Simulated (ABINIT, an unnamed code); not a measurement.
## PbF2 (Fluorocronite): G0W0 with ABINIT, start to end

How does a plane-wave GW calculation on PbF2 (Fluorocronite) run from the first input to the gap?

Method: LDA and many-body steps on it, plane waves, in ABINIT 10.8.3.

The database entry behind the starting cell differs from later determinations by our own check (0.1 to 0.3 % short, probably kX units), so it need not match the best structure at ambient conditions.

### 1. The structure

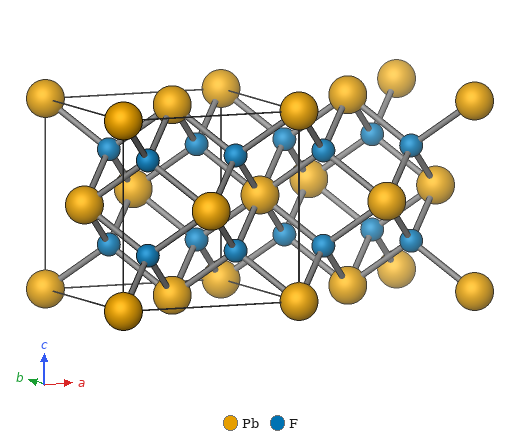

Start, viewed slightly off an axis; lead orange, fluorine blue. 2×1×1 cells are drawn. This picture shows the conventional cell, with its axes. Some periodic images of atoms are drawn too.

Coordinates:

```cif
data_structure
_symmetry_space_group_name_H-M 'Fm-3m'
_symmetry_Int_Tables_number 225
_cell_length_a 5.9273
_cell_length_b 5.9273
_cell_length_c 5.9273
_cell_angle_alpha 90.000
_cell_angle_beta 90.000
_cell_angle_gamma 90.000
_cell_volume 208.25
loop_
_atom_site_label
_atom_site_type_symbol
_atom_site_symmetry_multiplicity
_atom_site_Wyckoff_symbol
_atom_site_fract_x
_atom_site_fract_y
_atom_site_fract_z
_atom_site_occupancy
Pb1 Pb 4 a 0.00000 0.00000 0.00000 1
F1 F 8 c 0.25000 0.75000 0.75000 1
```

The cell and positions come from the Crystallography Open Database and are kept as given unless a step says otherwise. This is not the form that PbF2 usually takes at ambient conditions. Spin-orbit coupling is left out unless a step names it.

### 2. Ground state

This step: ABINIT 10.8.3; DFT, LDA, plane waves, norm-conserving pseudopotentials.

The ground-state density comes first.

Input file run.abi:

```
acell 3*1.0 Angstrom
rprim 
  -0.000000000000 2.963660000000 2.963660000000
  2.963660000000 0.000000000000 2.963660000000
  2.963660000000 2.963660000000 -0.000000000000
ntypat 2
znucl 82 9
natom 3
typat 1 2 2
xred 
  0.000000000000 0.000000000000 0.000000000000
  0.250000000000 0.250000000000 0.250000000000
  0.750000000000 0.750000000000 0.750000000000
pp_dirpath "pseudos"
pseudos "Pb.upf, F.upf"
ecut 36
ngkpt 6 6 6
nshiftk 1
shiftk 0 0 0
kptopt 1
chksymbreak 0
nband 19
occopt 1
tolvrs 1e-10
nstep 60
prtwf 0
optforces 0
optstress 0
indata_prefix "in"
outdata_prefix "out"
tmpdata_prefix "tmp"
```

Command:

```console
$ OMP_NUM_THREADS=1 mpirun -n 4 abinit run.abi > log
```

Numbers of over 12 decimals in the logs are rounded to 6 here.

Output:

```text
.Version 10.8.3 of ABINIT. v10.8.2 released Aug 2026.

 Symmetries : space group Fm -3 m (#225); Bravais cF (face-center cubic)
================================================================================
 Values of the parameters that define the memory need of the present run
     intxc =       0    ionmov =       0      iscf =       7    lmnmax =       6
     lnmax =       6     mgfft =      45  mpssoang =       3    mqgrid =    3001
     natom =       3  nloc_mem =       1    nspden =       1   nspinor =       1
    nsppol =       1      nsym =      48    n1xccc =    2501    ntypat =       2
    occopt =       1   xclevel =       1
-    mband =          19        mffmem =           1         mkmem =           4
       mpw =        3641          nfft =       91125          nkpt =          16
================================================================================
  Rough estimation (10% accuracy) of disk space for files :
================================================================================

--------------------------------------------------------------------------------
------------- Echo of variables that govern the present computation ------------
--------------------------------------------------------------------------------
 -outvars: echo values of preprocessed input variables --------
            acell      1.8897261259E+00  1.8897261259E+00  1.8897261259E+00 Bohr

      chksymbreak           0
             ecut      3.60000000E+01 Hartree
-          fftalg         312

              ixc       -1012
              kpt      0.00000000E+00  0.00000000E+00  0.00000000E+00
                       1.66666667E-01  0.00000000E+00  0.00000000E+00
                       3.33333333E-01  0.00000000E+00  0.00000000E+00
                       5.00000000E-01  0.00000000E+00  0.00000000E+00
                       1.66666667E-01  1.66666667E-01  0.00000000E+00
                       3.33333333E-01  1.66666667E-01  0.00000000E+00
                       5.00000000E-01  1.66666667E-01  0.00000000E+00
                      -3.33333333E-01  1.66666667E-01  0.00000000E+00
                      -1.66666667E-01  1.66666667E-01  0.00000000E+00
   [... 5 further rows ...]
                      -3.33333333E-01  3.33333333E-01  1.66666667E-01
                      -3.33333333E-01  5.00000000E-01  1.66666667E-01
         kptrlatt        6    0    0      0    6    0      0    0    6
          kptrlen      4.75218670E+01
P           mkmem           4
            natom           3
            nband          19
            ngfft          45      45      45
             nkpt          16
            nstep          60
             nsym          48
           ntypat           2
              occ      2.000000  2.000000  2.000000  2.000000  2.000000  2.000000
                       2.000000  2.000000  2.000000  2.000000  2.000000  2.000000
                       2.000000  2.000000  0.000000  0.000000  0.000000  0.000000
                       0.000000
        optforces           0
        optstress           0
            prtwf           0
            rprim     -0.0000000000E+00  2.9636600000E+00  2.9636600000E+00
[...]
spgroup         225

           tolvrs      1.00000000E-10

             xred      0.0000000000E+00  0.0000000000E+00  0.0000000000E+00
[...]
znucl       82.00000    9.00000

================================================================================

 chkinp: Checking input parameters for consistency.

================================================================================
== DATASET  1 ==================================================================
-   mpi_nproc: 4, omp_nthreads: 1 (-1 if OMP is not activated)

--- !DatasetInfo
iteration_state: {dtset: 1, }
dimensions: {natom: 3, nkpt: 16, mband: 19, nsppol: 1, nspinor: 1, nspden: 1, mpw: 3641, }
cutoff_energies: {ecut:  36.0, pawecutdg:  -1.0, }
electrons: {nelect:   2.80000000E+01, charge:   0.00000000E+00, occopt:   1.00000000E+00, tsmear:   1.00000000E-02, }

 Real(R)+Recip(G) space primitive vectors, cartesian coordinates (Bohr,Bohr^-1):
 R(1)=  0.0000000  5.6005057  5.6005057  G(1)= -0.0892777  0.0892777  0.0892777
 R(2)=  5.6005057  0.0000000  5.6005057  G(2)=  0.0892777 -0.0892777  0.0892777
 R(3)=  5.6005057  5.6005057  0.0000000  G(3)=  0.0892777  0.0892777 -0.0892777
 Unit cell volume ucvol=  3.5132717E+02 bohr^3
 Angles (23,13,12)=  6.00000000E+01  6.00000000E+01  6.00000000E+01 degrees

 getcut: wavevector=  0.0000  0.0000  0.0000  ngfft=  45  45  45
         ecut(hartree)=     36.000   => boxcut(ratio)=   2.05681

--- Pseudopotential description ------------------------------------------------
- Pb Generated using ONCVPSP code by D. R. Hamann
- 82.00000  14.00000  180309                  znucl, zion, pspdat
12 -1012 2 -1 1638                            pspcod,pspxc,lmax,lloc,mmax
     nproj     2     2     2
  pspatm : epsatm=   44.14136491
         --- l  ekb(1:nproj) -->
[...]
pspatm: atomic psp has been read  and splines computed

- F Generated using ONCVPSP code by D. R. Hamann
-  9.00000   7.00000  201202                  znucl, zion, pspdat
12 -1012 2 -1 824                             pspcod,pspxc,lmax,lloc,mmax
     nproj     2     2     1
  pspatm : epsatm=    4.94580260
         --- l  ekb(1:nproj) -->
[...]
2   -2.364936
 pspatm: atomic psp has been read  and splines computed

   1.51292316E+03                                ecore*ucvol(ha*bohr**3)
--------------------------------------------------------------------------------

_setup2: Arith. and geom. avg. npw (full set) are    3625.958    3625.943

================================================================================

--- !BeginCycle
iteration_state: {dtset: 1, }
solver: {iscf: 7, nstep: 60, nline: 4, wfoptalg: 0, }
tolerances: {tolvrs: 1.00E-10, }

     iter   Etot(hartree)      deltaE(h)  residm     vres2
 ETOT  1  -119.22932112431    -1.192E+02 2.202E-01 5.301E+02
 ETOT  2  -119.30373958935    -7.442E-02 7.431E-03 6.190E+02
 ETOT  3  -119.49225927162    -1.885E-01 4.450E-03 2.963E+01
 ETOT  4  -119.49799619051    -5.737E-03 4.449E-04 3.817E-01
 ETOT  5  -119.49809272817    -9.654E-05 3.501E-04 5.809E-02
 ETOT  6  -119.49810343962    -1.071E-05 2.765E-04 2.992E-03
 ETOT  7  -119.49810379486    -3.552E-07 3.204E-04 1.149E-05
 ETOT  8  -119.49810379554    -6.845E-10 2.612E-04 1.164E-05
 ETOT  9  -119.49810379682    -1.282E-09 3.249E-04 1.681E-07
 ETOT 10  -119.49810379684    -2.225E-11 2.317E-04 1.174E-11

 At SCF step   10       vres2   =  1.17E-11 < tolvrs=  1.00E-10 =>converged.

--- !ResultsGS
iteration_state: {dtset: 1, }
comment   : Summary of ground state results
lattice_vectors:
- [ -0.0000000,   5.6005057,   5.6005057, ]
- [  5.6005057,   0.0000000,   5.6005057, ]
- [  5.6005057,   5.6005057,  -0.0000000, ]
lattice_lengths: [   7.92031,    7.92031,    7.92031, ]
lattice_angles: [ 60.000,  60.000,  60.000, ] # degrees, (23, 13, 12)
lattice_volume:   3.5132717E+02
convergence: {deltae: -2.225E-11, res2:  1.174E-11, residm:  2.317E-04, diffor:  0.000E+00, }
etotal    :  -1.19498104E+02
entropy   :   0.00000000E+00
fermie    :   2.19087993E-02
cartesian_stress_tensor: null
pressure_GPa: null
xred      :
- [  0.0000E+00,   0.0000E+00,   0.0000E+00, Pb]
- [  2.5000E-01,   2.5000E-01,   2.5000E-01,  F]
- [  7.5000E-01,   7.5000E-01,   7.5000E-01,  F]
cartesian_forces: null
force_length_stats: {min: null, max: null, mean: null, }

 Integrated electronic density in atomic spheres:
 ------------------------------------------------
 Atom  Sphere_radius  Integrated_density
[...]
3        2.00000          6.97074465
================================================================================

 ----iterations are completed or convergence reached----

 Mean square residual over all n,k,spin=   88.683E-08; max=  23.166E-05
 reduced coordinates (array xred) for    3 atoms
       0.000000000000      0.000000000000      0.000000000000
       0.250000000000      0.250000000000      0.250000000000
       0.750000000000      0.750000000000      0.750000000000
 rms dE/dt=  0.0000E+00; max dE/dt=  0.0000E+00; dE/dt below (all hartree)
    1       0.000000000000      0.000000000000      0.000000000000
    2       0.000000000000      0.000000000000      0.000000000000
    3       0.000000000000      0.000000000000      0.000000000000

 cartesian coordinates (angstrom) at end:
    1      0.000000     0.000000     0.000000
    2      1.481830     1.481830     1.481830
    3      4.445490     4.445490     4.445490
 length scales=  1.889726125908  1.889726125908  1.889726125908 bohr
              =  1.000000000000  1.000000000000  1.000000000000 angstroms
 prteigrs : about to open file out_EIG
 Fermi (or HOMO) energy (hartree) =   0.02191   Average Vxc (hartree)=  -0.37837
 Eigenvalues (hartree) for nkpt=  16  k points:
 kpt#   1, nband= 19, wtk=  0.00463, kpt=  0.0000  0.0000  0.0000 (reduced coord)
  -0.73576   -0.71109   -0.49929   -0.49929   -0.49929   -0.49660   -0.49660   -0.15044
  -0.06772   -0.06772   -0.06772   -0.04930   -0.04930   -0.04930    0.26561    0.26561
   0.26561    0.40073    0.57097
 prteigrs : prtvol=0 or 1, do not print more k-points.

--- !EnergyTerms
iteration_state     : {dtset: 1, }
comment             : Components of total free energy in Hartree
kinetic             :  6.67223774631975E+01
hartree             :  2.90126468602337E+01
xc                  : -3.05184406685431E+01
Ewald energy        : -7.89706438108691E+01
psp_core            :  4.30630849495051E+00
local_psp           : -9.03496565770984E+01
non_local_psp       : -1.97006955587156E+01
total_energy        : -1.19498103796844E+02
total_energy_eV     : -3.25170905807826E+03
band_energy         : -8.89409762576581E+00

== END DATASET(S) ==============================================================
================================================================================

 -outvars: echo values of variables after computation  --------
           etotal     -1.1949810380E+02
            nband          19
             nkpt          16
          spgroup         225
 [... the other variables as echoed above ...]

 Calculation completed.
```

The job ended after 22 s (4 MPI ranks of Arm Neoverse N1, shared host; peak memory 0.33 GiB; 88 s of CPU time).

Numbers from this step:

| Quantity | Value |
| --- | --- |
| total energy | -3251.7091 eV |
| gap | 4.286 eV |
| k of the valence top | -0.3333, 0.3333, 0.1667 |
| k of the conduction bottom | 0.5, 0.5, 0 |
| least direct gap | 4.425 eV |

The gap is indirect, with the least direct gap 0.14 eV higher.

[end of part 1 of 3]

[Paths, hosts, dates, memory and timing lines, banners, echoed tables and standing remarks are left out of the program output.]

[Logs are printed without paths, hosts, clocks, repeated set-up lines and the standing remarks that a program may print on its own settings, such as how far it seeks lower states.]

[Runs of the session that timed out or met a known fault of the program may be left out.]

[Hosts, paths, dates, database ids (printed as entryN), source tags and the programs' standing remarks are cut or masked in the printed files.]

[G0W0 gaps are taken among the corrected bands and points alone; a level outside them can change the order at an edge.]

[Where the unnamed code stands beside ABINIT at settings called matched, ABINIT's density can come from a denser mesh and the files from another edition; pairs whose starting gaps differed by over 0.03 eV were left out, so agreement reads better than it is.]
